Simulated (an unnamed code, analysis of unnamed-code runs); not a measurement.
## Al2O3 (R-3c): O_i (8-fold void), q = 0

How does the lattice of Al2O3 (R-3c) respond to O_i (8-fold void) at charge 0, and which states lie at the filling edge? The model is a cell of 80 host atoms with 1 O put in.

Calculated with the unnamed code; plane-wave PAW DFT, PBE; relaxation and single points of a defect supercell.

## 1. The structure

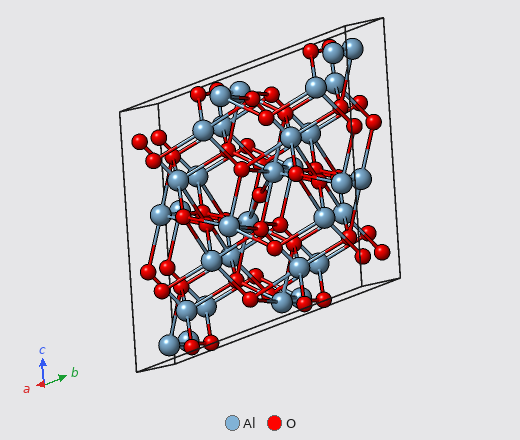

The cell as given, slightly off an axis (aluminium light blue, oxygen red). Bonds to atoms that aren't drawn are left out.

The cell holds 81 atoms: 32 Al and 49 O. Cell: a = 10.361 Å, b = 10.361 Å, c = 10.361 Å, α = 55.3°, β = 55.3°, γ = 55.3°. It derives from Al2O3 (space group R-3c). Nearest the centre at fractional (0.495, 0.496, 0.009): O81 at 0.00 Å, Al63 at 1.94 Å, Al12 at 1.94 Å, O47 at 1.94 Å, O10 at 1.94 Å, O28 at 2.00 Å, O59 at 2.00 Å, O75 at 2.05 Å.

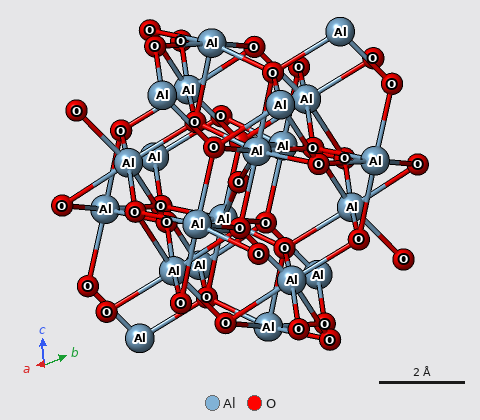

The atoms within 5 Å of the centre.

Screening for the image-charge correction: ε∞ = (3.29, 3.29, 3.26), ε0 = (9.66, 9.66, 11.75), from a response run on this crystal (DFPT, PBEsol) at that run's own cell.

The cell's shortest repeat is 9.6 Å.

The total moment is held at 2 μB.

## 2. Relaxing the atoms, PBE

Each atom starts 0.05 Å or so off its site in a random direction. Forces are taken at the zone centre alone. The moment is locked at 2 μB to get this spin state; other moments, where tried, are runs of their own.

q0_M2.relax_smeared/input.yaml reads:

```yaml
crystal:
  lattice:
    - [4.80788353, 2.77583285, 8.7484142]
    - [-4.80788353, 2.77583285, 8.7484142]
    - [0.0, -5.5516657, 8.7484142]
  atoms:
    - { symbol: Al, position: [0.32394385, 0.32394385, 0.32394385] }
    - { symbol: Al, position: [0.42605615, 0.42605615, 0.42605615] }
    - { symbol: Al, position: [0.07394385, 0.07394385, 0.07394385] }
    - { symbol: Al, position: [0.17605615, 0.17605615, 0.17605615] }
    - { symbol: O, position: [0.22192543, 0.02807457, 0.375] }
    - { symbol: O, position: [0.47192543, 0.125, 0.27807457] }
    - { symbol: O, position: [0.02807457, 0.375, 0.22192543] }
    - { symbol: O, position: [0.375, 0.22192543, 0.02807457] }
    - { symbol: O, position: [0.125, 0.27807457, 0.47192543] }
    - { symbol: O, position: [0.27807457, 0.47192543, 0.125] }
    - { symbol: Al, position: [0.32394385, 0.32394385, 0.82394385] }
    - { symbol: Al, position: [0.42605615, 0.42605615, 0.92605615] }
    - { symbol: Al, position: [0.07394385, 0.07394385, 0.57394385] }
    - { symbol: Al, position: [0.17605615, 0.17605615, 0.67605615] }
    - { symbol: O, position: [0.22192543, 0.02807457, 0.875] }
    - { symbol: O, position: [0.47192543, 0.125, 0.77807457] }
    - { symbol: O, position: [0.02807457, 0.375, 0.72192543] }
    - { symbol: O, position: [0.375, 0.22192543, 0.52807457] }
    - { symbol: O, position: [0.125, 0.27807457, 0.97192543] }
    - { symbol: O, position: [0.27807457, 0.47192543, 0.625] }
    - { symbol: Al, position: [0.32394385, 0.82394385, 0.32394385] }
    - { symbol: Al, position: [0.42605615, 0.92605615, 0.42605615] }
    - { symbol: Al, position: [0.07394385, 0.57394385, 0.07394385] }
    - { symbol: Al, position: [0.17605615, 0.67605615, 0.17605615] }
    - { symbol: O, position: [0.22192543, 0.52807457, 0.375] }
    - { symbol: O, position: [0.47192543, 0.625, 0.27807457] }
    - { symbol: O, position: [0.02807457, 0.875, 0.22192543] }
    - { symbol: O, position: [0.375, 0.72192543, 0.02807457] }
    - { symbol: O, position: [0.125, 0.77807457, 0.47192543] }
    - { symbol: O, position: [0.27807457, 0.97192543, 0.125] }
    - { symbol: Al, position: [0.32394385, 0.82394385, 0.82394385] }
    - { symbol: Al, position: [0.42605615, 0.92605615, 0.92605615] }
    - { symbol: Al, position: [0.07394385, 0.57394385, 0.57394385] }
    - { symbol: Al, position: [0.17605615, 0.67605615, 0.67605615] }
    - { symbol: O, position: [0.22192543, 0.52807457, 0.875] }
    - { symbol: O, position: [0.47192543, 0.625, 0.77807457] }
    - { symbol: O, position: [0.02807457, 0.875, 0.72192543] }
    - { symbol: O, position: [0.375, 0.72192543, 0.52807457] }
    - { symbol: O, position: [0.125, 0.77807457, 0.97192543] }
    - { symbol: O, position: [0.27807457, 0.97192543, 0.625] }
    - { symbol: Al, position: [0.82394385, 0.32394385, 0.32394385] }
    - { symbol: Al, position: [0.92605615, 0.42605615, 0.42605615] }
    - { symbol: Al, position: [0.57394385, 0.07394385, 0.07394385] }
    - { symbol: Al, position: [0.67605615, 0.17605615, 0.17605615] }
    - { symbol: O, position: [0.72192543, 0.02807457, 0.375] }
    - { symbol: O, position: [0.97192543, 0.125, 0.27807457] }
    - { symbol: O, position: [0.52807457, 0.375, 0.22192543] }
    - { symbol: O, position: [0.875, 0.22192543, 0.02807457] }
    - { symbol: O, position: [0.625, 0.27807457, 0.47192543] }
    - { symbol: O, position: [0.77807457, 0.47192543, 0.125] }
    - { symbol: Al, position: [0.82394385, 0.32394385, 0.82394385] }
    - { symbol: Al, position: [0.92605615, 0.42605615, 0.92605615] }
    - { symbol: Al, position: [0.57394385, 0.07394385, 0.57394385] }
    - { symbol: Al, position: [0.67605615, 0.17605615, 0.67605615] }
    - { symbol: O, position: [0.72192543, 0.02807457, 0.875] }
    - { symbol: O, position: [0.97192543, 0.125, 0.77807457] }
    - { symbol: O, position: [0.52807457, 0.375, 0.72192543] }
    - { symbol: O, position: [0.875, 0.22192543, 0.52807457] }
    - { symbol: O, position: [0.625, 0.27807457, 0.97192543] }
    - { symbol: O, position: [0.77807457, 0.47192543, 0.625] }
    - { symbol: Al, position: [0.82394385, 0.82394385, 0.32394385] }
    - { symbol: Al, position: [0.92605615, 0.92605615, 0.42605615] }
    - { symbol: Al, position: [0.57394385, 0.57394385, 0.07394385] }
    - { symbol: Al, position: [0.67605615, 0.67605615, 0.17605615] }
    - { symbol: O, position: [0.72192543, 0.52807457, 0.375] }
    - { symbol: O, position: [0.97192543, 0.625, 0.27807457] }
    - { symbol: O, position: [0.52807457, 0.875, 0.22192543] }
    - { symbol: O, position: [0.875, 0.72192543, 0.02807457] }
    - { symbol: O, position: [0.625, 0.77807457, 0.47192543] }
    - { symbol: O, position: [0.77807457, 0.97192543, 0.125] }
    - { symbol: Al, position: [0.82394385, 0.82394385, 0.82394385] }
    - { symbol: Al, position: [0.92605615, 0.92605615, 0.92605615] }
    - { symbol: Al, position: [0.57394385, 0.57394385, 0.57394385] }
    - { symbol: Al, position: [0.67605615, 0.67605615, 0.67605615] }
    - { symbol: O, position: [0.72192543, 0.52807457, 0.875] }
    - { symbol: O, position: [0.97192543, 0.625, 0.77807457] }
    - { symbol: O, position: [0.52807457, 0.875, 0.72192543] }
    - { symbol: O, position: [0.875, 0.72192543, 0.52807457] }
    - { symbol: O, position: [0.625, 0.77807457, 0.97192543] }
    - { symbol: O, position: [0.77807457, 0.97192543, 0.625] }
    - { symbol: O, position: [0.494839, 0.495925, 0.009237] }
  host:
    repeats: [2, 2, 2]
    atoms:
      - { symbol: Al, position: [0.64788771, 0.64788771, 0.64788771] }
      - { symbol: Al, position: [0.85211229, 0.85211229, 0.85211229] }
      # ... 8 more atoms of the perfect host
basis:
  ecutwfc: 420
  xc_grid: 2
hamiltonian:
  xc: pbe
  pseudopotentials: { kind: paw, paw: { folder: soft_1 } }
kpoints:
  mp_grid: { grid: [1, 1, 1] }
magnetization:
  spin_polarized: true
  initial_magnetization: 2
  spin_locking: { lock_magnetization: hard }
scf:
  occupations: { method: fermi_dirac, width: 0.01 }
  max_iter: 60
output:
  forces: true
  charged_corrections:
    epsilon: [3.29, 3.29, 3.26]
    static_epsilon: [9.66, 9.66, 11.75]
    defect_position: [0.494839, 0.495925, 0.009237]
relax:
  f_tol: 0.01
  max_steps: 80
  random_displacement: { amplitude: 0.05, seed: 7956 }
checkpoint:
  write: "../q0_M2.relax_smeared.run"
  compress: false
  write_wavefunctions: true
  write_every: 100000
```

The run is started by

```sh
> dft run input.yaml --threads 4 --pin off --max-ram 7536MiB --backend cpu --events-out ev --progress --plain --runs-dir out
```

Numbers of over 12 decimals in the logs are rounded to 6 here.

Output:

```text
[... repeated set-up lines and file paths are left out, and long positions are rounded to six places ...]
Engine: dft, aarch64-unknown-linux-gnu
Pseudopotentials: kind: paw
Pseudopotential: Al, paw, valence charge 3, recommended cutoff 420 eV (normal), soft_1/Al.paw
Pseudopotential: O, paw, valence charge 6, recommended cutoff 420 eV (normal), soft_1/O.paw
Functional definition: PBE
  parameter kappa = 0.804
  parameter beta = 0.066725
  exchange = pbe_x(kappa = kappa, mu = beta*pi^2/3)
  correlation = pbe_c(beta = beta)
Crystal: 81 atoms, lattice volume = 700.532 Å³
Basis set: ecut = 420 eV, 13721 PW (Γ), exchange–correlation on 144×144×144 points (8 copies of the dense FFT grid, shifted against one another)
Bands: 277, of which v1, the nominal top of the filled ones, is band 195 counted from 1 (194 counted from 0)
Symmetry: 1 space group operations
k-points: 1
Non-local potential: Al, projectors of the file, l = 0: 2, l = 1: 2, l = 2: 1
Non-local potential: O, projectors of the file, l = 0: 2, l = 1: 2, l = 2: 1
PAW form: soft (Blöchl's): semilocal exchange-correlation on the pseudo side does not see the compensation charge
PAW one-centre angular grid: Al, 110 points (default); XC on 64 Gauss nodes
PAW one-centre angular grid: O, 110 points (default); XC on 64 Gauss nodes
Initial density: superposition of atomic densities (chi_scale 0.1, normalization cell, long waves kept (reshape's long-wave potential 0.17 eV rms))
Starting moments: Σ|m| = 2 μB on 81 of 81 sites
Initial wavefunctions: pseudopotential atomic-orbital guess
Functional: x = pbe(κ = 0.804, μ = 0.219515), c = pbe(β = 0.066725)
SCF iter   1: F=—  HF=-45141.529288 eV  |F-HF|=—  |Δ(HF+E_count)|=         —  Δρ=6.94e-2 (↑6.64e-2 ↓6.94e-2)  dr2=1.11e2  dr2_m=2.61e0  M=2.000 μB ∫|m|=2.047 μB  β_m=0.30  ethr=3.10e-3  ⟨swp⟩=6.0  Hψ=2346  notcnv=0  defer=84
preconditioner: auto → Resta (q_TF=auto, 2.475 Å⁻¹)  ε∞=3.4  [insulator: Δε(μ)=1.215 eV  Ē_g=18.011 eV  σ=0.010 eV  W_gap=1.00  n_scr=174 (ndim 8)  ℏωp=27.7 eV  f_vac=0.000  D(μ)=0.00/eV (n_scr^D=0)  ε∞_Penn≈3.4]
spin=Collinear: Resta preconditioning applied to the charge; magnetization (m = ρ↑ − ρ↓) channel mixes plain (no charge-response kernel on spin).
SCF iter   2: F=—  HF=-45118.738815 eV  |F-HF|=—  |Δ(HF+E_count)|=    2.28e1  Δρ=3.34e-2 (↑3.31e-2 ↓3.34e-2)  dr2=2.63e1  dr2_m=1.22e0  M=2.000 μB ∫|m|=2.039 μB  β_m=0.43  ethr=3.10e-3  ⟨swp⟩=2.0  Hψ=1013  notcnv=0  defer=153
SCF iter   3: F=—  HF=-45113.018813 eV  |F-HF|=—  |Δ(HF+E_count)|=    5.72e0  Δρ=1.45e-2 (↑1.41e-2 ↓1.45e-2)  dr2=2.44e0  dr2_m=2.36e-1  M=2.000 μB ∫|m|=2.064 μB  β_m=0.68  ethr=3.10e-3  ⟨swp⟩=2.0  Hψ=955  notcnv=0  defer=153
SCF iter   4: F=—  HF=-45113.083541 eV  |F-HF|=—  |Δ(HF+E_count)|=   6.47e-2  Δρ=4.57e-3 (↑3.68e-3 ↓4.57e-3)  dr2=3.45e-1  dr2_m=5.71e-3  M=2.000 μB ∫|m|=2.103 μB  β_m=0.57  ethr=6.25e-4  ⟨swp⟩=2.5  Hψ=919  notcnv=0  defer=153
SCF iter   5: F=—  HF=-45113.025053 eV  |F-HF|=—  |Δ(HF+E_count)|=   5.85e-2  Δρ=7.29e-4 (↑7.25e-4 ↓7.29e-4)  dr2=8.14e-3  dr2_m=1.45e-4  M=2.000 μB ∫|m|=2.110 μB  β_m=0.74  ethr=8.83e-5  ⟨swp⟩=2.5  Hψ=1040  notcnv=0  defer=153
SCF iter   6: F=—  HF=-45113.034916 eV  |F-HF|=—  |Δ(HF+E_count)|=   9.86e-3  Δρ=2.98e-4 (↑2.73e-4 ↓2.98e-4)  dr2=1.42e-3  dr2_m=4.38e-5  M=2.000 μB ∫|m|=2.111 μB  β_m=0.87  ethr=2.09e-6  ⟨swp⟩=2.5  Hψ=754  notcnv=0  defer=153
SCF iter   7: F=—  HF=-45113.037146 eV  |F-HF|=—  |Δ(HF+E_count)|=   2.23e-3  Δρ=1.78e-4 (↑1.57e-4 ↓1.78e-4)  dr2=5.90e-4  dr2_m=5.04e-6  M=2.000 μB ∫|m|=2.111 μB  β_m=0.74  ethr=3.63e-7  ⟨swp⟩=2.0  Hψ=802  notcnv=0  defer=153
SCF iter   8: F=—  HF=-45113.037090 eV  |F-HF|=—  |Δ(HF+E_count)|=   5.61e-5  Δρ=3.80e-5 (↑3.51e-5 ↓3.80e-5)  dr2=3.45e-5  dr2_m=3.53e-7  M=2.000 μB ∫|m|=2.111 μB  β_m=0.84  ethr=1.51e-7  ⟨swp⟩=2.0  Hψ=868  notcnv=0  defer=153
SCF iter   9: F=—  HF=-45113.037108 eV  |F-HF|=—  |Δ(HF+E_count)|=   1.78e-5  Δρ=2.57e-5 (↑2.35e-5 ↓2.57e-5)  dr2=1.22e-5  dr2_m=9.77e-8  M=2.000 μB ∫|m|=2.111 μB  β_m=0.69  ethr=8.85e-9  ⟨swp⟩=2.0  Hψ=791  notcnv=0  defer=153
SCF iter  10: F=-45113.037106 eV  HF=-45113.037106 eV  |F-HF|=1.08e-7  |Δ(HF+E_count)|=   1.65e-6  Δρ=4.46e-6 (↑3.71e-6 ↓4.46e-6)  dr2=2.89e-7  dr2_m=1.20e-8  M=2.000 μB ∫|m|=2.111 μB  ethr=6.41e-10  ⟨swp⟩=2.0  Hψ=1582  notcnv=0
SCF 1 converged in 10 iterations: F = -45113.037106 eV  dr2 = 2.89e-7
  greatest PAW one-centre occupation: 0.910 electrons in one spin orbital (limit 2), on the O atom at site 80 (counted from 0), in its partial waves of l = 0
relax step   1: F+E_penalty+E_count = -45113.03710632 eV  Δ(F+E_penalty+E_count) = +0.000e0 eV  max|allowed force component| = 3.710e0 eV/Å  Δτ_max = 0.0000 Å  (10 SCF iters, dr2 threshold 2.50e-6 eV, accepted)
[... the SCF cycles and remarks between the steps are left out from here to the last step ...]
relax step   2: F+E_penalty+E_count = -45115.47367815 eV  Δ(F+E_penalty+E_count) = -2.437e0 eV  max|allowed force component| = 1.447e0 eV/Å  Δτ_max = 0.1148 Å  (6 SCF iters, dr2 threshold 1.00e-4 eV, accepted)
relax step   3: F+E_penalty+E_count = -45116.32322167 eV  Δ(F+E_penalty+E_count) = -8.495e-1 eV  max|allowed force component| = 2.946e-1 eV/Å  Δτ_max = 0.0972 Å  (6 SCF iters, dr2 threshold 1.00e-4 eV, accepted)
relax step   4: F+E_penalty+E_count = -45116.34079571 eV  Δ(F+E_penalty+E_count) = -1.757e-2 eV  max|allowed force component| = 3.412e-2 eV/Å  Δτ_max = 0.0220 Å  (6 SCF iters, dr2 threshold 5.43e-6 eV, accepted)
relax step   5: F+E_penalty+E_count = -45116.34120259 eV  Δ(F+E_penalty+E_count) = -4.069e-4 eV  max|allowed force component| = 1.278e-2 eV/Å  Δτ_max = 0.0023 Å  (6 SCF iters, accepted)
SCF iter   1: F=—  HF=-45116.340656 eV  |F-HF|=—  |Δ(HF+E_count)|=         —  Δρ=6.87e-5 (↑3.95e-5 ↓6.87e-5)  dr2=1.65e-5  dr2_m=1.46e-5  M=2.000 μB ∫|m|=2.147 μB  β_m=0.30  ethr=3.13e-8  ⟨swp⟩=4.0  Hψ=1291  notcnv=0  defer=155
SCF iter   2: F=—  HF=-45116.341214 eV  |F-HF|=—  |Δ(HF+E_count)|=   5.58e-4  Δρ=4.60e-5 (↑2.95e-5 ↓4.60e-5)  dr2=5.03e-6  dr2_m=7.50e-6  M=2.000 μB ∫|m|=2.147 μB  β_m=0.55  ethr=4.22e-9  ⟨swp⟩=2.0  Hψ=980  notcnv=0  defer=155
SCF iter   3: F=—  HF=-45116.341219 eV  |F-HF|=—  |Δ(HF+E_count)|=   4.48e-6  Δρ=1.62e-5 (↑8.31e-6 ↓1.62e-5)  dr2=1.44e-6  dr2_m=6.83e-7  M=2.000 μB ∫|m|=2.147 μB  β_m=0.55  ethr=1.29e-9  ⟨swp⟩=2.0  Hψ=789  notcnv=0  defer=155
iter 4 did not close the SCF: its close was put off for a magnetic moment that had not settled (scf_convergence_deferred on its scf_iter line)
SCF iter   4: F=-45116.341219 eV  HF=-45116.341219 eV  |F-HF|=7.72e-9  |Δ(HF+E_count)|=   1.70e-7  Δρ=2.54e-6 (↑1.57e-6 ↓2.54e-6)  dr2=4.10e-8  dr2_m=1.15e-8  M=2.000 μB ∫|m|=2.147 μB  β_m=0.70  ethr=2.56e-11  ⟨swp⟩=3.0  Hψ=1743  notcnv=0
SCF iter   5: F=-45116.341219 eV  HF=-45116.341219 eV  |F-HF|=1.47e-8  |Δ(HF+E_count)|=   6.85e-9  Δρ=1.15e-6 (↑8.82e-7 ↓1.15e-6)  dr2=1.97e-8  dr2_m=1.03e-9  M=2.000 μB ∫|m|=2.147 μB  ethr=1.05e-11  ⟨swp⟩=1.5  Hψ=1355  notcnv=0
SCF 6 converged in 5 iterations: F = -45116.341219 eV  dr2 = 1.97e-8
relax step   6: F+E_penalty+E_count = -45116.34121871 eV  Δ(F+E_penalty+E_count) = -1.612e-5 eV  max|allowed force component| = 1.086e-3 eV/Å  Δτ_max = 0.0010 Å  (5 SCF iters, accepted)
NSCF: frozen V_eff on 1 k-points
the band table was solved once a step of the walk had ended and its energy, with any forces and stress, was formed, with the checks that follow a solve (2651 applications of the Hamiltonian). They found nothing against the state; [...]
SCF converged after 5 iterations
Magnetization: 2.0000 μB (196.0000 up, 194.0000 down)
Absolute magnetization: 2.1474 μB (∫|ρ↑−ρ↓|, with the PAW one-centre terms)
Spin contamination: 0.0050 ħ² per cell (⟨S²⟩ above its minimum at these occupations)
Per-site moments (μB) at R_I (Å): [(-0.000363095, 0.767914), (0.000778221, 0.766686), (-1.703914192365273e-5, 0.771815), [... 78 left out ...]
Free energy (F): -45116.341219 eV
Harris-Foulkes:  -45116.341219 eV  (|F-HF|=1.47e-8)
Internal energy: -45116.341219 eV  (E = F + TS)
E sigma→0 (E₀):  -45116.341219 eV
Fermi energy:    8.946836 (↑ 10.727295, ↓ 8.946836) eV
--- Per-component energies (eV) ---
  E_band       = 462.516628
  E_kinetic    = 9271.459295
  E_local      = -16153.548076  (includes V_loc(G=0)·N_el)
  E_nonlocal   = 2857.076258
  E_hartree    = 6141.961613
  E_xc         = -4800.147780
  E_vxc        = -5528.112909  (∫ρ·V_xc dr)
  E_paw        = -23020.334133  (= ΣΔE_a)
  E_vpaw       = -2268.318454  (= ΣTr[D̂ρ^β])
  E_aug_tail   = 0.038720  (compensation charges beyond the density's cutoff)
  E_ewald      = -19412.847115
  E_smearing   = -0.000000  (= −TS)
  E_closure    = -0.000000  (closes the sum)
  Σ components = -45116.341219   (vs F -45116.341219, Δ=0.00e0)
--- Forces (eV/Å), atoms counted from 1 ---
  atom   1  Al     0.00006609    -0.00012783    -0.00000177
  atom   2  Al    -0.00005776    -0.00064968     0.00018853
  [... 7 atoms left out ...]
  atom  10  O      0.00010432     0.00060435     0.00035012
  [... 1 atom left out ...]
  atom  12  Al     0.00019796    -0.00006337    -0.00055571
  [... 15 atoms left out ...]
  atom  28  O     -0.00028101     0.00016315    -0.00039067
  [... 7 atoms left out ...]
  atom  36  O     -0.00036153    -0.00055236    -0.00016579
  [... 10 atoms left out ...]
  atom  47  O      0.00061945     0.00013435    -0.00007533
  [... 11 atoms left out ...]
  atom  59  O     -0.00028421    -0.00039466    -0.00002632
  [... 3 atoms left out ...]
  atom  63  Al    -0.00069002    -0.00019226     0.00108590
  [... 11 atoms left out ...]
  atom  75  O     -0.00033788    -0.00019094    -0.00007942
  [... 5 atoms left out ...]
  atom  81  O      0.00038189     0.00016435     0.00036628
  max |Σ_I F_I| component: 1.04e-5 eV/Å
--- Band table (eV) ---
  k-point 0 ↑: bands = ["-11.9377", "-11.2395", "-10.6340", "-10.5614", [... 269 left out ...] "20.4168", "20.4656", "20.4657", "20.4738"]
  k-point 0 ↓: bands = ["-11.6249", "-10.7746", "-10.6049", "-10.5334", [... 269 left out ...] "20.4193", "20.4776", "20.4783", "20.4784"]
--- Relaxed structure (6 steps of the walk, 6 accepted, 0 SCFs on fresh bases) ---
  F+E_penalty+E_count = -45116.34121871 eV   max|allowed force component| = 1.086e-3 eV/Å
  atoms:
    - { symbol: Al, position: [0.322596, 0.319507, 0.331045] }
    - { symbol: Al, position: [0.426194, 0.424498, 0.430181] }
    [... 7 atoms left out ...]
    - { symbol: O, position: [0.260664, 0.465419, 0.141132] }
    [... 1 atom left out ...]
    - { symbol: Al, position: [0.427630, 0.427188, 0.928712] }
    [... 15 atoms left out ...]
    - { symbol: O, position: [0.359628, 0.738478, 0.034837] }
    [... 7 atoms left out ...]
    - { symbol: O, position: [0.465890, 0.639594, 0.761744] }
    [... 10 atoms left out ...]
    - { symbol: O, position: [0.533752, 0.359176, 0.240017] }
    [... 11 atoms left out ...]
    - { symbol: O, position: [0.640044, 0.260236, 0.966952] }
    [... 3 atoms left out ...]
    - { symbol: Al, position: [0.571993, 0.571522, 0.073052] }
    [... 11 atoms left out ...]
    - { symbol: O, position: [0.738945, 0.533308, 0.860694] }
    [... 5 atoms left out ...]
    - { symbol: O, position: [0.499785, 0.499350, 0.000875] }
```

Run time: 61 s. Hardware: 4 threads of Arm Neoverse V1, shared host; peak memory 1.5 GiB.

(Part 1 of 2 ends here.)

[Logs are printed without paths, hosts, clocks, repeated set-up lines and the standing remarks that a program may print on its own settings, such as how far it seeks lower states.]

[Hosts, paths, dates, database ids (printed as entryN), source tags and the programs' standing remarks are cut or masked in the printed files.]

[A defect's name tells the site on which it was built; relaxed atoms can leave that site.]

[For some hosts the program warned that the k-mesh of the response run may be too coarse for force constants and the static dielectric constant; such warnings are not shown here.]
